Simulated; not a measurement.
# Angle-resolved view of monolayer T-HfTe2

Aim: the bands that angle-resolved photoemission would see on monolayer T-HfTe2, and the vacuum level. Spin–orbit coupling is left out of the bands unless a step names it.

What experiments report for this system:
- Band energy, lower Te 5p valence band against Fermi level: -0.57 eV (ARPES; single layer grown by MBE on HOPG; 10 K; Measured in the low-temperature CDW state, relative to the Fermi level rather than the valence band top; passing remark). “Observation of possible excitonic charge density waves and metal-insulator transitions in atomically thin semimetals”, 2024, arxiv:2401.13886.

Main program and level: unnamed code; DFT, LDA, plane-wave PAW, default files, scalar-relativistic.

## 1. Set-up

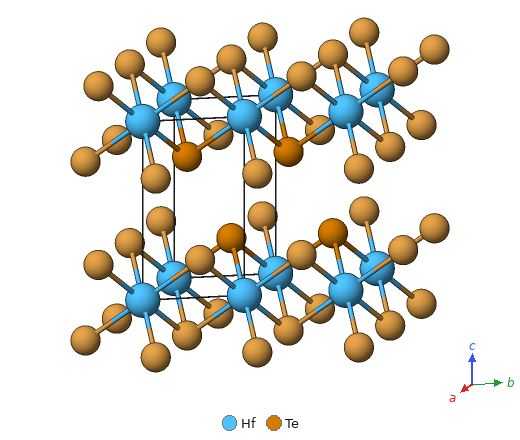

The cell as given, slightly off an axis (hafnium blue, tellurium orange). 1×2×1 cells are drawn. Some periodic images of atoms are drawn too.

Structure file:

```cif
data_structure
_symmetry_space_group_name_H-M 'P 1'
_symmetry_Int_Tables_number 1
_cell_length_a 3.9924
_cell_length_b 3.9924
_cell_length_c 7.0324
_cell_angle_alpha 90.000
_cell_angle_beta 90.000
_cell_angle_gamma 120.000
_cell_volume 97.07
loop_
_atom_site_label
_atom_site_type_symbol
_atom_site_fract_x
_atom_site_fract_y
_atom_site_fract_z
_atom_site_occupancy
Hf1 Hf 0.00000 0.00000 0.00000 1
Te2 Te 0.66667 0.33333 0.75270 1
Te3 Te 0.33333 0.66667 0.24730 1
```

## 2. The crystal that the slab is cut from

The crystal itself, as given and without relaxation, is the reference for what the surface changes.

input.yaml

```yaml
crystal:
  lattice:
    - [3.9924001523, 0.0, 0.0]
    - [-1.9962000762, 3.457519954, 0.0]
    - [0.0, 0.0, 7.03236271]
  atoms:
    - { symbol: Hf, position: [0.0, 0.0, 0.0] }
    - { symbol: Te, position: [0.6666666667, 0.3333333333, 0.75269935] }
    - { symbol: Te, position: [0.3333333333, 0.6666666667, 0.24730065] }
kpoints:
  mp_grid: { grid: [12, 12, 6] }
scf:
  occupations: { method: fermi_dirac, width: 0.05 }
  n_extra_bands: 12
hamiltonian:
  xc: lda
  pseudopotentials: { kind: paw }
output:
  forces: true
  stress: true
  efg: { contact_densities: true }
  dos:
    projected: true
    de: 0.05
    e_range: [-30, 12]
    nscf_kmesh: { grid: [18, 18, 8] }
```

Command:

```console
$ dft run input.yaml --threads 2 --pin off --max-ram 4096MiB --backend cpu --events-out ev --progress --plain --runs-dir out
```

Numbers of over 12 decimals in the logs are rounded to 6 here.

What it wrote:

```text
scf.n_extra_bands = 12 over 29 filled bands (N_el = 58.0): the run solves 41 bands
Te, Hf: output.efg is read without spin–orbit coupling, which moves field gradients at and beside such atoms by some per cent and up to a factor of two; PAW files take it under magnetization.noncollinear and magnetization.spin_orbit
Engine: dft, aarch64-unknown-linux-gnu
Pseudopotentials: kind: paw
Pseudopotential: Hf, paw, valence charge 26, recommended cutoff 420 eV (normal), Hf.paw
Pseudopotential: Te, paw, valence charge 16, recommended cutoff 420 eV (normal), Te.paw
Functional definition: SPW92
  exchange = slater_x
  correlation = pw_c
Crystal: 3 atoms, lattice volume = 97.073 Å³
Basis set: ecut = 420 eV, 1943 PW (Γ)
Bands: 41, of which v1, the nominal top of the filled ones, is band 29 counted from 1 (28 counted from 0)
Symmetry: 12 space group operations
Space group: P-3m1 (ITA 164), of the structure as read, at distance tolerance 4.6e-5 Å
k-points: 100 of 864
Non-local potential: Hf, projectors of the file, l = 0: 3, l = 1: 2, l = 2: 2, l = 3: 3
Non-local potential: Te, projectors of the file, l = 0: 2, l = 1: 2, l = 2: 2, l = 3: 2
PAW form: soft (Blöchl's): semilocal exchange-correlation on the pseudo side does not see the compensation charge
PAW frozen core: Hf, regenerated for the run's functional, and the local potential with it (the file was generated under x = pbe(κ = 0.804, μ = 0.219515), c = pbe(β = 0.066725))
PAW frozen core: Te, regenerated for the run's functional, and the local potential with it (the file was generated under x = pbe(κ = 0.804, μ = 0.219515), c = pbe(β = 0.066725))
PAW one-centre angular grid: Hf, 590 points (default); XC on 64 Gauss nodes
PAW one-centre angular grid: Te, 590 points (default); XC on 64 Gauss nodes
Initial density: superposition of atomic densities (neutral atoms: chi_scale 0, normalization atom), corrected by the library's trained network
Initial wavefunctions: pseudopotential atomic-orbital guess
Functional: x = slater, c = lda
SCF iter   1: F=—  HF=-29133.555538 eV  |F-HF|=—  |Δ(HF+E_count)|=         —  Δρ=4.57e-3  dr2=1.73e-2  ethr=1.77e-3  ⟨swp⟩=6.0  Hψ=16685  notcnv=0  defer=164
preconditioner: auto → LDOS  [metal: Δε(μ)=0.058 eV  Ē_g=13.946 eV  σ=0.050 eV  W_gap=0.27  n_scr=22 (ndim 8)  ℏωp=20.6 eV  f_vac=0.110  D(μ)=0.82/eV (n_scr^D=2)  β→1.0]
SCF iter   2: F=—  HF=-29133.554634 eV  |F-HF|=—  |Δ(HF+E_count)|=   9.04e-4  Δρ=2.09e-3  dr2=1.24e-2  ethr=2.98e-5  ⟨swp⟩=2.2  Hψ=8407  notcnv=0  defer=517
SCF iter   3: F=—  HF=-29133.551982 eV  |F-HF|=—  |Δ(HF+E_count)|=   2.65e-3  Δρ=9.36e-4  dr2=3.65e-3  ethr=2.14e-5  ⟨swp⟩=2.1  Hψ=7032  notcnv=0  defer=517
SCF iter   4: F=—  HF=-29133.551331 eV  |F-HF|=—  |Δ(HF+E_count)|=   6.50e-4  Δρ=3.03e-4  dr2=2.02e-4  ethr=6.29e-6  ⟨swp⟩=2.1  Hψ=4282  notcnv=0  defer=517
SCF iter   5: F=—  HF=-29133.551277 eV  |F-HF|=—  |Δ(HF+E_count)|=   5.46e-5  Δρ=6.07e-5  dr2=8.33e-6  ethr=3.49e-7  ⟨swp⟩=3.0  Hψ=6621  notcnv=0  defer=517
SCF iter   6: F=—  HF=-29133.551260 eV  |F-HF|=—  |Δ(HF+E_count)|=   1.63e-5  Δρ=1.71e-5  dr2=1.80e-7  ethr=1.44e-8  ⟨swp⟩=2.1  Hψ=5636  notcnv=0  defer=517
SCF iter   7: F=-29133.551260 eV  HF=-29133.551260 eV  |F-HF|=1.88e-9  |Δ(HF+E_count)|=   7.64e-8  Δρ=4.92e-6  dr2=1.05e-8  ethr=1.72e-10  ⟨swp⟩=11.2  Hψ=21998  notcnv=0
SCF 1 converged in 7 iterations: F = -29133.551260 eV  dr2 = 1.05e-8
  greatest PAW one-centre occupation: 0.999 electrons in one spin orbital (limit 2), on the Te atom at site 2 (counted from 0), in its partial waves of l = 2
NSCF: frozen V_eff on 266 k-points
SCF converged after 7 iterations
Free energy (F): -29133.551260 eV
Harris-Foulkes:  -29133.551260 eV  (|F-HF|=1.88e-9)
Internal energy: -29133.545332 eV  (E = F + TS)
E sigma→0 (E₀):  -29133.548296 eV
Entropy (-TS):   -0.005928 eV (-1.976 meV/atom)
Fermi energy:    9.829912 eV
--- Per-component energies (eV) ---
  E_band       = -724.319490
  E_kinetic    = 783.833041
  E_local      = -10715.703448  (includes V_loc(G=0)·N_el)
  E_nonlocal   = -1842.143092
  E_hartree    = 5436.127175
  E_xc         = -543.762448
  E_vxc        = -474.461398  (∫ρ·V_xc dr)
  E_paw        = -15704.982495  (= ΣΔE_a)
  E_vpaw       = 651.899820  (= ΣTr[D̂ρ^β])
  E_aug_tail   = -0.000381  (compensation charges beyond the density's cutoff)
  E_ewald      = -6550.728250
  E_core_change = 3.814565  (= ΣΔE_core)
  E_smearing   = -0.005928  (= −TS)
  E_closure    = 0.000000  (closes the sum)
  Σ components = -29133.551260   (vs F -29133.551260, Δ=0.00e0)
--- Forces (eV/Å), atoms counted from 1 ---
  atom   1  Hf     0.00000000     0.00000000     0.00000000
  atom   2  Te    -0.00000000     0.00000000     0.21549640
  atom   3  Te     0.00000000    -0.00000000    -0.21549640
  max |Σ_I F_I| component: 1.16e-18 eV/Å
--- Stress (GPa, compression-positive) ---
       -3.995921      -0.000000      -0.000000
       -0.000000      -3.995921       0.000000
       -0.000000       0.000000      -2.978400
  P = ⅓ Tr σ = -3.6567 GPa (-36.567 kbar)
--- PAW observables at the nuclei: V_zz in 10²¹ V/m², potentials from the cell's mean, atoms counted from 1 ---
  atom   1  Hf V_zz =   -11.138288   η = 0.0000   by run symmetry: allowed
            electrostatic potential = -14174.090374 V   contact ρ = 7500182.009796 e/Å³
  atom   2  Te V_zz =    -4.958586   η = 0.0000   by run symmetry: allowed
            electrostatic potential = -8648.738019 V   contact ρ = 1462953.725286 e/Å³
  atom   3  Te V_zz =    -4.958586   η = 0.0000   by run symmetry: allowed
            electrostatic potential = -8648.738019 V   contact ρ = 1462953.725286 e/Å³
--- Band table (eV; the first three rows and the last of 100) ---
  k-point 0: bands = [... 25 lower, 7.6753, 9.6608, 10.1841, 10.1841, 10.6521, 10.6787, 10.6787, 13.7849, ... 8 higher]
  k-point 1: bands = [... 25 lower, 7.6838, 9.0804, 10.1503, 10.1503, 10.6755, 10.6755, 10.8875, 13.9001, ... 8 higher]
  k-point 2: bands = [... 25 lower, 7.7011, 8.1584, 10.0844, 10.0844, 10.6687, 10.6687, 11.0687, 14.0595, ... 8 higher]
  k-point 99: bands = [... 25 lower, 6.1020, 7.1642, 7.8653, 7.8653, 11.2543, 11.6113, 11.6113, 14.0438, ... 8 higher]
```

It took 26 s on 2 threads of Arm Neoverse V2, shared host; peak memory 0.71 GiB.

This step gave:

```
free energy                                    : -29133.5513 eV
energy at zero smearing                        : -29133.5483 eV
smearing term TS                               : 0.005928 eV
Fermi energy                                   : 9.830 eV
symmetry operations                            : 12
pressure                                       : -3.657 GPa
zero of energy                                 : Fermi level
share of occupied states in no projected shell : 0.005 of the occupied states in the window
DOS at the Fermi level                         : 0.5349 states/eV/cell
```

Maxima picked by a test of local sharpness, so broad peaks and shoulders can be missing; peaks within 0.45 eV of a curve's cut are left out. Valence peaks, by row:

```csv
photon energy (eV),binding energy (eV),height (% of the maximum within 13 eV),main shell,its share (%)
21.2,10.7,9.157,Hf 5d,85.74
21.2,3.7,49.77,Te 5p,73.66
21.2,2.15,100,Te 5p,54.02
21.2,1.35,50.77,Te 5p,77.76
100,12.9,100,Hf 4f,99.8
100,10.75,7.725,Te 5s,57.53
100,2.15,4.502,Hf 5d,72.4
1487,12.9,100,Hf 4f,99.84
1487,10.8,6.484,Te 5s,50.16
1487,2.15,5.392,Te 5p,55.2
5415,12.9,100,Hf 4f,98.23
5415,10.7,44.4,Te 5s,88.31
5415,3.7,20.66,Te 5p,75
5415,2.15,35.85,Te 5p,63.68
5415,1.35,20.58,Te 5p,81.07
```

The spectra weight each projected shell by its atomic cross section (Dirac–Hartree–Slater) and angular factor, for linear light with the analyser at 0° from the polarisation. Broadening, on top of any smearing of the DOS itself: a Gaussian of 0.1 eV and a Lorentzian of 0.05 eV plus 0.05 times the binding energy (full widths), Fermi edge at 300 K. Curves are cut 10 eV under the photon energy, above any shell that the free atom's threshold puts out of reach, or at the lower edge of the window: 11.2 eV at 21.2 eV, 14.4 eV at 100 eV, 14.4 eV at 1486.7 eV and 14.4 eV at 5414.7 eV. Dipole terms alone, which is rough above 3 keV; no background, satellites or final-state effects.

Share of each shell in the spectrum's area (%), by photon energy:

```csv
shell,21.2 eV,100 eV,1486.7 eV,5414.7 eV
Hf 5d,35.4,4.4,2.8,7.7
Hf 4f,0.0,88.4,87.1,44.3
Te 5s,0.3,5.1,3.7,22.6
Te 5p,64.1,1.9,6.1,24.0
```

Cross sections used, in Mb an electron:

```csv
shell,21.2 eV,100 eV,1486.7 eV,5414.7 eV
Hf 5d,4.4,0.045,1.0e-3,4.1e-5
Hf 4f,-,0.39,0.0073,6.2e-5
Te 5s,0.034,0.042,8.4e-4,7.4e-5
Te 5p,1.4,0.020,6.2e-4,3.9e-5
```

At this lattice the functional leaves a pressure of -3.7 GPa, which narrows the bands against the functional's own equilibrium. At the Fermi level the DOS is 0.53 states/eV a cell, and on the broadened curves Hf 5d holds 53 % of the total there.

(Continued in part 2 of 3.)

[Logs are printed without paths, hosts, clocks, repeated set-up lines and the standing remarks that a program may print on its own settings, such as how far it seeks lower states.]

[Hosts, paths, dates, database ids (printed as entryN), source tags and the programs' standing remarks are cut or masked in the printed files.]

[Maps of the electrostatic potential energy from the program leave out the sawtooth potential of an applied field or a dipole correction, so their vacuum need not be flat; work functions include it.]
